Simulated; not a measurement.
# Debugging a many-body input for LaNbO4 (C2/c)

Aim: the G0W0 gap of LaNbO4 (C2/c). The first input has a fault.

Method: G0W0 on LDA, plane waves, PAW.

### 1. Starting point

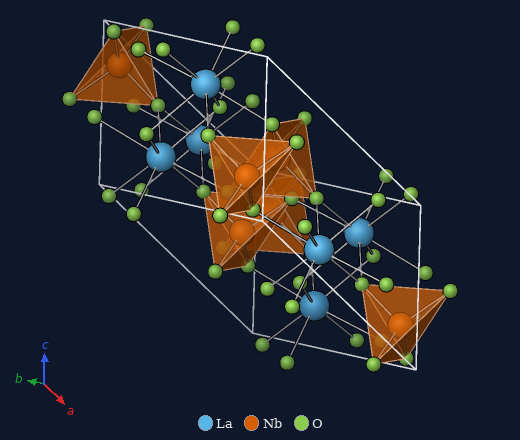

The starting structure, seen slightly off an axis (lanthanum blue, niobium orange, oxygen green). This picture shows the conventional cell, with its axes. Some periodic images of atoms are drawn too.

Geometry: measured cell, ions relaxed with LDA. The runs that relaxed it are not among those shown. Spin-orbit coupling is left out unless a step names it. The default PAW set here is soft_2. Its files were made with PBE.

### 2. First try

input.yaml reads:

```yaml
crystal:
  lattice:
    - [3.6708003299, -5.7595, 0.0]
    - [3.6708003299, 5.7595, 0.0]
    - [-3.4059400324, 0.0, 3.931042379]
  atoms:
    - { symbol: La, position: [0.6299844719, 0.3700155281, 0.25] }
    - { symbol: La, position: [0.3700155281, 0.6299844719, 0.75] }
    - { symbol: Nb, position: [0.1021045416, 0.8978954584, 0.25] }
    - { symbol: Nb, position: [0.8978954584, 0.1021045416, 0.75] }
    - { symbol: O, position: [0.0552478889, 0.6492337013, 0.3415243402] }
    - { symbol: O, position: [0.3507662987, 0.9447521111, 0.1584756598] }
    - { symbol: O, position: [0.9447521111, 0.3507662987, 0.6584756598] }
    - { symbol: O, position: [0.6492337013, 0.0552478889, 0.8415243402] }
    - { symbol: O, position: [0.7953590848, 0.7316029856, 0.8130016407] }
    - { symbol: O, position: [0.2683970144, 0.2046409152, 0.6869983593] }
    - { symbol: O, position: [0.2046409152, 0.2683970144, 0.1869983593] }
    - { symbol: O, position: [0.7316029856, 0.7953590848, 0.3130016407] }
kpoints:
  mp_grid: { grid: [2, 2, 4] }
hamiltonian:
  xc: lda
scf:
  occupations: { method: fixed }
gw:
  n_empty_bands: 270
  ecut_chi: 10
  qp_bands: [v4, c4]
  qp_kpoints: band_edges
  screening: { model: contour_deformation }
```

Run with:

```bash
dft run input.yaml --threads 24 --pin off --max-ram 82944MiB --backend cuda --events-out ev --progress --plain --runs-dir out --devices 1 --max-vram 78GiB
```

Numbers of over 12 decimals in the logs are rounded to 6 here.

The program printed:

```text
GPUs: using 1 of 1 available (devices: 1).
Engine: dft, aarch64-unknown-linux-gnu
Pseudopotentials: kind: paw
Pseudopotential: La, paw, valence charge 11, recommended cutoff 420 eV (normal), La.paw
Pseudopotential: Nb, paw, valence charge 13, recommended cutoff 420 eV (normal), Nb.paw
Pseudopotential: O, paw, valence charge 6, recommended cutoff 420 eV (normal), O.paw
Functional definition: SPW92
  exchange = slater_x
  correlation = pw_c
[...]
Crystal: 12 atoms, lattice volume = 166.220 Å³
Basis set: ecut = 420 eV, 3257 PW (Γ)
Bands: 60, of which v1, the nominal top of the filled ones, is band 48 counted from 1 (47 counted from 0)
Symmetry: 4 space group operations
Space group: C2/c (ITA 15), of the structure as read, at distance tolerance 5.5e-5 Å
k-points: 9 of 16
Non-local potential: La, projectors of the file, l = 0: 3, l = 1: 2, l = 2: 2, l = 3: 3
Non-local potential: Nb, projectors of the file, l = 0: 3, l = 1: 2, l = 2: 2, l = 3: 1
Non-local potential: O, projectors of the file, l = 0: 2, l = 1: 2, l = 2: 1
PAW form: soft (Blöchl's): semilocal exchange-correlation on the pseudo side does not see the compensation charge
PAW frozen core: La, regenerated for the run's functional, and the local potential with it (the file was generated under x = pbe(κ = 0.804, μ = 0.219515), c = pbe(β = 0.066725))
PAW frozen core: Nb, regenerated for the run's functional, and the local potential with it (the file was generated under x = pbe(κ = 0.804, μ = 0.219515), c = pbe(β = 0.066725))
PAW frozen core: O, regenerated for the run's functional, and the local potential with it (the file was generated under x = pbe(κ = 0.804, μ = 0.219515), c = pbe(β = 0.066725))
PAW one-centre angular grid: La, 590 points (default); XC on 64 Gauss nodes
PAW one-centre angular grid: Nb, 590 points (default); XC on 64 Gauss nodes
PAW one-centre angular grid: O, 110 points (default); XC on 64 Gauss nodes
Initial density: superposition of atomic densities (neutral atoms: chi_scale 0, normalization atom), corrected by the library's trained network
Initial wavefunctions: pseudopotential atomic-orbital guess
[...]
Functional: x = slater, c = lda
SCF iter   1: F=—  HF=-25497.944980 eV  |F-HF|=—  |Δ(HF+E_count)|=         —  Δρ=1.74e-2  dr2=4.70e-1  ethr=1.77e-3  ⟨swp⟩=4.2  Hψ=1798  notcnv=0  defer=87
preconditioner: auto → Resta (q_TF=auto, 2.490 Å⁻¹)  ε∞=5.9  [insulator: Δε(μ)=3.434 eV  Ē_g=11.341 eV  n_scr=36 (ndim 8)  ℏωp=25.1 eV  f_vac=0.028  ε∞_Penn≈5.9]
SCF iter   2: F=—  HF=-25497.851170 eV  |F-HF|=—  |Δ(HF+E_count)|=   9.38e-2  Δρ=6.59e-3  dr2=5.03e-2  ethr=4.90e-4  ⟨swp⟩=2.7  Hψ=982  notcnv=0  defer=87
SCF iter   3: F=—  HF=-25497.841375 eV  |F-HF|=—  |Δ(HF+E_count)|=   9.80e-3  Δρ=2.48e-3  dr2=6.46e-3  ethr=5.24e-5  ⟨swp⟩=2.2  Hψ=706  notcnv=0  defer=90
SCF iter   4: F=—  HF=-25497.839993 eV  |F-HF|=—  |Δ(HF+E_count)|=   1.38e-3  Δρ=7.40e-4  dr2=8.94e-4  ethr=6.73e-6  ⟨swp⟩=2.9  Hψ=725  notcnv=0  defer=90
SCF iter   5: F=—  HF=-25497.839858 eV  |F-HF|=—  |Δ(HF+E_count)|=   1.36e-4  Δρ=3.13e-4  dr2=1.63e-4  ethr=9.31e-7  ⟨swp⟩=2.0  Hψ=755  notcnv=0  defer=90
SCF iter   6: F=—  HF=-25497.839840 eV  |F-HF|=—  |Δ(HF+E_count)|=   1.76e-5  Δρ=8.09e-5  dr2=1.32e-5  ethr=1.69e-7  ⟨swp⟩=2.0  Hψ=664  notcnv=0  defer=84
SCF iter   7: F=—  HF=-25497.839843 eV  |F-HF|=—  |Δ(HF+E_count)|=   2.82e-6  Δρ=1.38e-5  dr2=4.67e-7  ethr=1.37e-8  ⟨swp⟩=2.8  Hψ=1012  notcnv=0  defer=80
SCF iter   8: F=-25497.839843 eV  HF=-25497.839843 eV  |F-HF|=7.17e-10  |Δ(HF+E_count)|=   1.89e-7  Δρ=2.94e-6  dr2=2.20e-8  ethr=1.04e-10  ⟨swp⟩=14.8  Hψ=2418  notcnv=0
SCF 1 converged in 8 iterations: F = -25497.839843 eV  dr2 = 2.20e-8
[...]
NSCF: frozen V_eff on 9 k-points
[...]
SCF converged after 8 iterations
[...]
2    45      7.8622   -25.2149     3.8207   -20.3689  0.8222     6.8238     6.8369  root
     2    46      7.8622   -25.2149     3.8207   -20.3689  0.8222     6.8238     6.8369  root
     2    47      8.0560   -25.3675     3.8454   -20.4676  0.8234     6.9877     7.0015  root
     2    48      8.0560   -25.3675     3.8454   -20.4676  0.8234     6.9877     7.0015  root
     2    49     12.4016   -13.0508    -4.2062   -19.8617  0.8300    15.1019    15.0063  root
     2    50     12.4016   -13.0508    -4.2062   -19.8617  0.8300    15.1019    15.0063  root
     2    51     13.0288   -14.9790    -4.6929   -23.0183  0.8234    16.5902    16.3752  root ?
     2    52     13.0288   -14.9790    -4.6929   -23.0183  0.8234    16.5902    16.3752  root ?
     3    45      8.0581   -25.3538     3.8067   -20.4940  0.8237     6.9914     7.0051  root
     3    46      8.1383   -25.2468     3.7543   -20.4619  0.8244     7.0950     7.1078  root
     3    47      8.3131   -25.4980     3.7838   -20.6886  0.8251     7.2749     7.2874  root
     3    48      8.3190   -25.7210     3.7496   -21.0051  0.8256     7.3418     7.3527  root
     3    49     12.7236   -14.2875    -4.3036   -21.4094  0.8263    15.6677    15.5419  root ?
     3    50     12.7808   -13.5557    -4.3891   -20.7440  0.8261    15.7070    15.5799  root ?
     3    51     12.9147   -14.1401    -4.4489   -21.3588  0.8231    15.8172    15.6846  root ?
     3    52     13.0174   -14.1593    -4.4649   -21.6524  0.8264    16.1979    16.0457  root ?
     4    45      7.8500   -25.1232     3.8025   -20.2851  0.8224     6.8009     6.8143  root
     4    46      8.0843   -25.3814     3.7727   -20.5981  0.8245     7.0613     7.0736  root
     4    47      8.1825   -25.4168     3.7877   -20.6282  0.8241     7.1695     7.1816  root
     4    48      8.3850   -25.5422     3.7945   -20.6971  0.8248     7.3213     7.3345  root
[...]
4    50     12.7608   -13.5987    -4.2789   -20.6354  0.8284    15.6342    15.5187  root ?
     4    51     12.8747   -14.4402    -4.4522   -21.7361  0.8229    15.8603    15.7183  root ?
     4    52     13.1918   -15.0333    -4.7749   -23.1967  0.8221    16.8102    16.5803  root ?
[...]
5    49     12.7375   -14.2612    -4.3503   -21.4078  0.8254    15.6608    15.5338  root ?
     5    50     12.7635   -14.1493    -4.3531   -21.2476  0.8249    15.6311    15.5087  root ?
     5    51     13.0577   -14.6347    -4.5738   -22.3225  0.8234    16.3471    16.1717  root ?
     5    52     13.3723   -15.0048    -4.6264   -22.7117  0.8206    16.6347    16.4528  root ?
[...]
6    50     12.7550   -13.7615    -4.3323   -20.7229  0.8247    15.4939    15.3841  root ?
     6    51     12.8626   -14.2990    -4.4679   -21.5904  0.8229    15.8255    15.6862  root ?
     6    52     13.2009   -15.6249    -5.3368   -25.2545  0.8208    17.8621    17.4937  root ?
[...]
7    50     12.7176   -13.7561    -4.2355   -20.7181  0.8283    15.5554    15.4441  root ?
     7    51     12.7798   -13.9645    -4.4024   -21.1308  0.8244    15.6703    15.5437  root ?
     7    52     13.1280   -13.7041    -4.4206   -20.9969  0.8266    16.1337    16.0001  root ?
[...]
8    46      8.1831   -25.4447     3.8296   -20.5719  0.8228     7.1265     7.1400  root
     8    47      8.2908   -25.5346     3.7200   -20.8312  0.8262     7.2961     7.3074  root
     8    48      8.2908   -25.5346     3.7200   -20.8312  0.8262     7.2961     7.3074  root
     8    49     12.5686   -13.3436    -4.1605   -19.9650  0.8283    15.1156    15.0295  root
     8    50     12.5686   -13.3436    -4.1605   -19.9650  0.8283    15.1156    15.0295  root
     8    51     13.1125   -15.2382    -4.7117   -23.2738  0.8218    16.6537    16.4364  root ?
     8    52     13.1125   -15.2382    -4.7117   -23.2738  0.8218    16.6537    16.4364  root ?
```

The job ended after 3.8 s (1 × NVIDIA GB200 (shared by 2 runs) with 24 threads of Arm Neoverse V2, shared host; peak memory 1.4 GiB; 14 s of CPU time).

The column dr2 measures how far the density is from self-consistency, as an energy; F and HF (Harris–Foulkes) agree once it is small.

Q: What is the fault?

The run ended normally, though the input holds a fault or crude settings.

The fault: screening cutoff of 10 eV. Nearly all local fields and short-range correlation are left out.

It printed a gap of 7.03 eV, which is an artefact of the settings.

### 3. A better input

Now the one-shot GW correction: screening in the RPA, then the self-energy of the levels asked for.

input.yaml: that of step 2 with these lines changed.

```diff
@@ -19,3 +19,3 @@
 kpoints:
-  mp_grid: { grid: [2, 2, 4] }
+  mp_grid: { grid: [4, 4, 4] }
 hamiltonian:
@@ -25,4 +25,4 @@
 gw:
-  n_empty_bands: 270
-  ecut_chi: 10
+  n_empty_bands: 355
+  ecut_chi: 96
   qp_bands: [v4, c4]
```

The program printed:

```text
GPUs: using 1 of 1 available (devices: 1).
[...]
Crystal: 12 atoms, lattice volume = 166.220 Å³
Basis set: ecut = 420 eV, 3257 PW (Γ)
Bands: 60, of which v1, the nominal top of the filled ones, is band 48 counted from 1 (47 counted from 0)
[... 1 set-up line as in the run before ...]
[...]
k-points: 24 of 64
[...]
SCF iter   1: F=—  HF=-25497.947280 eV  |F-HF|=—  |Δ(HF+E_count)|=         —  Δρ=1.75e-2  dr2=4.76e-1  ethr=1.77e-3  ⟨swp⟩=4.6  Hψ=4884  notcnv=0  defer=232
[...]
SCF iter   8: F=-25497.842474 eV  HF=-25497.842474 eV  |F-HF|=5.88e-9  |Δ(HF+E_count)|=   2.03e-7  Δρ=2.93e-6  dr2=2.04e-8  ethr=1.04e-10  ⟨swp⟩=14.6  Hψ=6424  notcnv=0
SCF 1 converged in 8 iterations: F = -25497.842474 eV  dr2 = 2.04e-8
[...]
NSCF: frozen V_eff on 24 k-points, pencils in batches of 32, up to order 240
[...]
SCF converged after 8 iterations
[...]
16    52     13.2061   -15.1839    -5.7939   -23.2827  0.7697    15.6038    15.5110  root
    17    45      7.9831   -25.3604     4.5477   -20.5522  0.7468     7.7216     7.7226  root
    17    46      8.2107   -25.5439     4.5038   -20.7967  0.7491     7.9665     7.9673  root
    17    47      8.2357   -25.3214     4.5915   -20.4603  0.7447     7.9650     7.9660  root
    17    48      8.3963   -25.6426     4.4848   -20.9222  0.7494     8.1600     8.1607  root
    17    49     12.5794   -13.3283    -4.9594   -19.9034  0.7826    14.2296    14.1951  root
    17    50     12.7953   -14.3667    -5.2190   -21.4741  0.7748    14.7370    14.6837  root
    17    51     12.8948   -14.5577    -5.6177   -22.3343  0.7753    15.1287    15.0537  root
[...]
21    52     13.2007   -15.6413    -6.6733   -25.2573  0.7709    16.3234    16.1435  root ?
[...]
23    49     12.5688   -13.3739    -4.9696   -19.9654  0.7821    14.2255    14.1907  root
    23    50     12.5688   -13.3739    -4.9696   -19.9654  0.7821    14.2255    14.1907  root
    23    51     13.1124   -15.2632    -5.7215   -23.2763  0.7702    15.4931    15.4039  root
    23    52     13.1124   -15.2632    -5.7215   -23.2763  0.7702    15.4931    15.4039  root
```

Elapsed: 24 s, on 1 × NVIDIA GB200 (shared by 2 runs) with 24 threads; peak memory 2.2 GiB; 80 s of CPU time.

Numbers from this step:

- bands summed: 403
- RPA ε∞ on this mesh (eigenvalues): 4.502, 4.616, 5.023
- plane waves in the screening matrix: 357
- q-points in the mesh: 64
- G0W0 gap on the mesh: 5.310 eV
- k of the valence top: 0, 0, 0
- k of the conduction bottom: -0.5, -0.5, 0
- starting gap on the mesh: 3.660 eV
- Z at the valence top: 0.7482
- Z at the conduction bottom: 0.7980
- least direct G0W0 gap on the computed points: 5.456 eV

The gap on the mesh goes from 3.66 eV to 5.31 eV, a correction of +1.65 eV. Between the two edge states, bare exchange in place of the xc potential would open the gap by 11.09 eV, and correlation takes back 9.44 eV.

### 4. Summary of results

```
first try  : converged after 3.8 s
better run : G0W0 gap on the mesh 5.31 eV (4×4×4 mesh, 355 empty bands, screening to 96 eV)
```

What this shows: The second run differs in: mesh, empty bands and screening cutoff (eV). Bands and cutoff are finite, so the gap is not at the basis limit. The miss can reach some tenths of an eV and take either sign; the mesh is an error of its own. Empty 4f levels lie among the conduction bands. Their place in the start is unsure; it enters the screening, and the edge itself where they lie low. The many-body steps are scalar-relativistic: spin-orbit coupling is not in them.

[Paths, hosts, dates, memory and timing lines, banners, echoed tables and standing remarks are left out of the program output.]

[Logs are printed without paths, hosts, clocks, repeated set-up lines and the standing remarks that a program may print on its own settings, such as how far it seeks lower states.]

[Runs of the session that timed out or met a known fault of the program may be left out.]

[Cells called generated may have been cut or substituted from an entry of the Crystallography Open Database or the Materials Project.]

[Hosts, paths, dates, database ids (printed as entryN), source tags and the programs' standing remarks are cut or masked in the printed files.]
